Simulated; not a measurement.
C: single-point calculation

The run: single-point calculation of C (R-3m, 14 atoms in the cell). Method and program: DFT, PBE, plane waves, PAW, no spin polarisation.

The structure derives from an entry of the Crystallography Open Database.

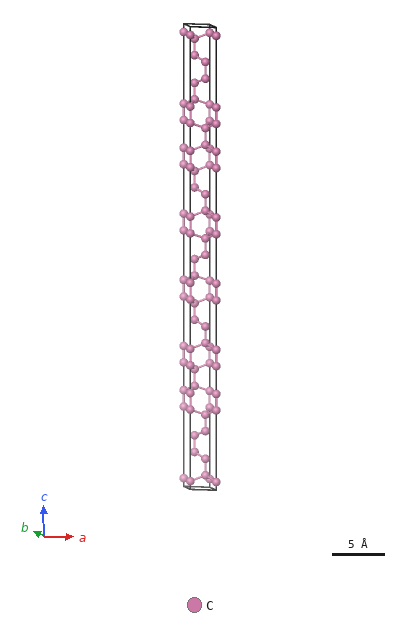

Figure 1. The structure as given in the input (ball-and-stick view of the cell 3 times as large as that of the calculation, set on its symmetry axes, seen slightly off an axis).

### The input
```yaml
crystal:
  lattice:
    - [1.3013282937, 0.7513222407, 14.9578414498]
    - [-1.3013282937, 0.7513222407, 14.9578414498]
    - [0.0, -1.5026444813, 14.9578414498]
  atoms:
    - { symbol: C, position: [0.0177864382, 0.0177864382, 0.0177864382] }
    - { symbol: C, position: [0.9822135618, 0.9822135618, 0.9822135618] }
    - { symbol: C, position: [0.1725983346, 0.1725983346, 0.1725983346] }
    - { symbol: C, position: [0.8274016654, 0.8274016654, 0.8274016654] }
    - { symbol: C, position: [0.2081466869, 0.2081466869, 0.2081466869] }
    - { symbol: C, position: [0.7918533131, 0.7918533131, 0.7918533131] }
    - { symbol: C, position: [0.2681347544, 0.2681347544, 0.2681347544] }
    - { symbol: C, position: [0.7318652456, 0.7318652456, 0.7318652456] }
    - { symbol: C, position: [0.3036865737, 0.3036865737, 0.3036865737] }
    - { symbol: C, position: [0.6963134263, 0.6963134263, 0.6963134263] }
    - { symbol: C, position: [0.41043969, 0.41043969, 0.41043969] }
    - { symbol: C, position: [0.58956031, 0.58956031, 0.58956031] }
    - { symbol: C, position: [0.4466116876, 0.4466116876, 0.4466116876] }
    - { symbol: C, position: [0.5533883124, 0.5533883124, 0.5533883124] }
basis:
  ecutwfc: 420
kpoints:
  mp_grid: { grid: [10, 10, 10] }
hamiltonian:
  xc: pbe
scf:
  occupations: { method: gaussian, width: 0.02 }
  n_extra_bands: 8
output:
  forces: true
  eigenvalues: true
  stress: true
```

Command:
```bash
dft run input.yaml --threads 4 --pin off --max-ram 10240MiB --backend cpu --events-out ev --progress --plain --runs-dir out
```

### Output
```
basis.fft_grid_basis auto: the FFT boxes are laid along the combinations [[1, 0, -1], [0, 1, -1], [0, 0, 1]] of the cell's own vectors, 2.603, 2.603 and 15.033 Å long. The dense box has 18×18×108 points. Along the cell's own vectors, as sized, it would have 108×108×108, 36.00 times as many. Of the 12 symmetry operations that the crystal satisfies within crystal.symmetry.tolerance (time reversal apart; of a slab, those that keep its plane) the dense box along the cell's own vectors carries 12, and the one as laid loses 8 of those. basis.fft_grid_basis: typed keeps the cell's own vectors: state it where this run's energies or levels are differenced outside the engine with another run's, or held beside a run that keeps those vectors.
scf.n_extra_bands = 8 over 28 filled bands (N_el = 56.0): the run solves 36 bands
Engine: dft, x86_64-unknown-linux-gnu
Pseudopotentials: kind: paw
Pseudopotential: C, paw, valence charge 4, recommended cutoff 420 eV (normal), C.paw
Functional definition: PBE
  parameter kappa = 0.804
  parameter beta = 0.06672455060314922
  exchange = pbe_x(kappa = kappa, mu = beta*pi^2/3)
  correlation = pbe_c(beta = beta)
Crystal: 14 atoms, lattice volume = 87.747 Å³
Basis set: ecut = 420 eV, 1759 PW (Γ), FFT grids on a1−a3, a2−a3, a3, exchange–correlation on 36×36×216 points (8 copies of the dense FFT grid, shifted against one another)
Bands: 36, of which v1, the nominal top of the filled ones, is band 28 counted from 1 (27 counted from 0)
Symmetry: 12 space group operations
Space group: R-3m (ITA 166), of the structure as read, at distance tolerance 4.4e-5 Å
k-points: 116 of 1000
Non-local potential: C, projectors of the file, l = 0: 2, l = 1: 2, l = 2: 1
PAW form: soft (Blöchl's): semilocal exchange-correlation on the pseudo side does not see the compensation charge
PAW one-centre angular grid: C, 110 points (default); XC on 64 Gauss nodes
Initial density: superposition of atomic densities (neutral atoms: chi_scale 0, normalization atom), corrected by the library's trained network
Initial wavefunctions: pseudopotential atomic-orbital guess
Functional: x = pbe(κ = 0.804, μ = 0.2195149727645171), c = pbe(β = 0.06672455060314922)
SCF iter   1: F=—  HF=-3510.312512 eV  |F-HF|=—  |Δ(HF+E_count)|=         —  Δρ=3.13e-3  dr2=5.12e-3  ethr=1.77e-3  ⟨swp⟩=6.8  Hψ=19641  notcnv=0  defer=4
preconditioner: auto → none  [insulator: Δε(μ)=4.210 eV  Ē_g=14.964 eV  σ=0.020 eV  W_gap=1.00  n_scr=12 (ndim 8)  ℏωp=29.7 eV  f_vac=0.000  D(μ)=0.00/eV (n_scr^D=0)  ε∞_Penn≈4.9]
SCF iter   2: F=—  HF=-3510.312359 eV  |F-HF|=—  |Δ(HF+E_count)|=   1.53e-4  Δρ=1.39e-3  dr2=7.79e-4  ethr=9.14e-6  ⟨swp⟩=2.4  Hψ=8804  notcnv=0  defer=307
SCF iter   3: F=—  HF=-3510.312478 eV  |F-HF|=—  |Δ(HF+E_count)|=   1.19e-4  Δρ=2.89e-4  dr2=8.96e-5  ethr=1.39e-6  ⟨swp⟩=2.3  Hψ=6513  notcnv=0  defer=307
SCF iter   4: F=—  HF=-3510.312461 eV  |F-HF|=—  |Δ(HF+E_count)|=   1.73e-5  Δρ=9.05e-5  dr2=3.03e-6  ethr=1.60e-7  ⟨swp⟩=2.0  Hψ=6160  notcnv=0  defer=307
SCF iter   5: F=—  HF=-3510.312463 eV  |F-HF|=—  |Δ(HF+E_count)|=   2.18e-6  Δρ=3.11e-5  dr2=2.60e-7  ethr=5.41e-9  ⟨swp⟩=2.1  Hψ=6691  notcnv=0  defer=307
SCF iter   6: F=-3510.312464 eV  HF=-3510.312464 eV  |F-HF|=2.45e-9  |Δ(HF+E_count)|=   4.35e-7  Δρ=3.54e-6  dr2=1.13e-8  ethr=1.79e-10  ⟨swp⟩=9.9  Hψ=18522  notcnv=0
SCF 1 converged in 6 iterations: F = -3510.312464 eV  dr2 = 1.13e-8
  greatest PAW one-centre occupation: 0.630 electrons in one spin orbital (limit 2), on the C atom at site 1 (counted from 0), in its partial waves of l = 0
```

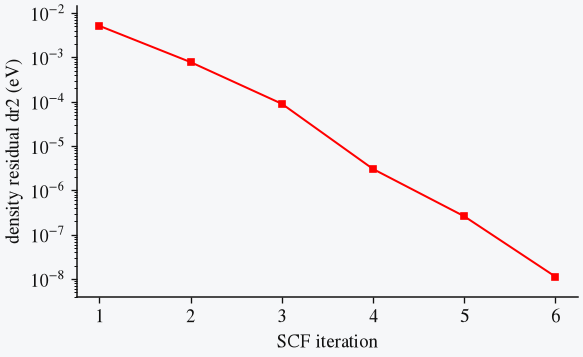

Figure 2. Convergence of the self-consistent field: density residual dr2 against the SCF iteration. The residual falls at every step.

```
SCF converged after 6 iterations
Free energy (F): -3510.312464 eV
Harris-Foulkes:  -3510.312464 eV  (|F-HF|=2.45e-9)
Internal energy: -3510.312464 eV  (E = F + TS)
E sigma→0 (E₀):  -3510.312464 eV
Fermi energy:    13.733733 eV
--- Per-component energies (eV) ---
  E_band       = 178.857435
  E_kinetic    = 1245.497970
  E_local      = -910.308777  (includes V_loc(G=0)·N_el)
  E_nonlocal   = 365.797308
  E_hartree    = 198.446825
  E_xc         = -669.847221
  E_vxc        = -830.681937  (∫ρ·V_xc dr)
  E_paw        = -1385.094582  (= ΣΔE_a)
  E_vpaw       = -88.339762  (= ΣTr[D̂ρ^β])
  E_aug_tail   = 0.000141  (compensation charges beyond the density's cutoff)
  E_ewald      = -2354.804128
  E_smearing   = -0.000000  (= −TS)
  E_closure    = 0.000000  (closes the sum)
  Σ components = -3510.312464   (vs F -3510.312464, Δ=0.00e0)
--- Forces (eV/Å), atoms counted from 1 ---
  atom   1  C      0.00000000    -0.00000000    -0.00103856
  atom   2  C     -0.00000000     0.00000000     0.00103856
  atom   3  C      0.00000000     0.00000000     0.00008969
  atom   4  C     -0.00000000    -0.00000000    -0.00008969
  atom   5  C     -0.00000000     0.00000000     0.00173712
  atom   6  C      0.00000000    -0.00000000    -0.00173712
  atom   7  C     -0.00000000    -0.00000000    -0.00172901
  atom   8  C      0.00000000     0.00000000     0.00172901
  atom   9  C      0.00000000     0.00000000     0.00004466
  atom  10  C     -0.00000000    -0.00000000    -0.00004466
  atom  11  C     -0.00000000    -0.00000000    -0.00209605
  atom  12  C      0.00000000     0.00000000     0.00209605
  atom  13  C     -0.00000000     0.00000000     0.00207602
  atom  14  C      0.00000000    -0.00000000    -0.00207602
  max |Σ_I F_I| component: 9.25e-18 eV/Å
--- Stress (GPa, compression-positive) ---
      -34.548904       0.000000       0.000000
        0.000000     -34.548904       0.000000
        0.000000       0.000000     -34.511514
  P = ⅓ Tr σ = -34.5364 GPa (-345.364 kbar)
--- Band table (eV; the first three rows and the last of 116) ---
  k-point 0: bands = ["-8.6080", "-8.1172", "-8.0532", "-6.5665", "-6.5267", "-4.2155", "-4.2055", "0.2500", "0.2664", "4.2582", "4.3047", "8.7691", "8.7959", "9.1094", "9.1094", "9.1146", "9.1146", "9.7723", "9.7723", "9.7959", "9.7959", "10.8777", "10.8777", "10.9443", "10.9443", "11.5532", "11.6361", "11.6361", "16.8287", "16.8287", "16.8943", "17.6249", "17.6249", "17.8666", "17.8666", "18.0074"]
  k-point 1: bands = ["-8.3774", "-7.9028", "-7.8089", "-6.3916", "-6.2524", "-4.0768", "-3.9189", "0.3436", "0.5579", "4.2640", "4.5567", "7.9404", "8.0321", "8.4759", "8.6248", "8.6665", "8.6876", "8.7626", "8.9631", "9.3212", "9.4288", "9.8012", "10.0967", "10.5069", "10.6258", "10.6730", "11.2314", "11.3028", "16.8353", "17.1470", "17.3167", "17.4183", "17.7554", "18.1481", "18.3556", "18.5525"]
  k-point 2: bands = ["-7.6898", "-7.2475", "-7.0976", "-5.7868", "-5.5212", "-3.5203", "-3.2138", "0.7834", "1.1860", "4.3779", "4.8640", "5.5663", "5.7398", "6.1911", "6.6796", "7.3055", "7.6701", "7.7233", "7.8694", "8.4232", "8.4890", "8.5627", "8.7348", "9.0607", "9.6950", "9.8446", "10.4557", "10.5316", "16.3302", "16.6775", "17.2933", "17.7935", "18.2535", "18.3493", "18.7846", "19.1612"]
  k-point 115: bands = ["-8.4858", "-8.4689", "-7.4593", "-7.4157", "-5.4640", "-5.4129", "-3.4379", "-0.7326", "2.0968", "2.1655", "6.5303", "6.5687", "9.0241", "9.0241", "9.3568", "9.3568", "9.3825", "9.3825", "10.3044", "10.3044", "10.3359", "10.3359", "10.6861", "10.6907", "11.4116", "11.4116", "11.4320", "11.4320", "17.0716", "17.0716", "17.1151", "17.1151", "17.3518", "17.3710", "18.4049", "18.4049"]
```

### Results in brief

```csv
quantity,value
outcome,converged
space group (tolerance 0.01 Å),R-3m (166)
electrons treated,56
free energy,−3510.3125 eV
Fermi energy,13.734 eV
gap on the k-point mesh,4.20 eV
pressure,−34.54 GPa
largest force (length of the vector),0.002 eV/Å
hardware,"4 threads of Intel Xeon @ 2.50GHz (Skylake/Cascade Lake), 189 GiB of memory available, shared host"
wall time,9.2 s (CPU time 34 s)
peak memory,0.59 GiB
```

### Remarks

Settings chosen away from the usual ones: kpoints.mp_grid.grid set to [10, 10, 10] (from [12, 12, 12]); scf.n_extra_bands set to 8. These settings are looser than, or depart from, a standard set-up, so the numbers are not reference values for this system.
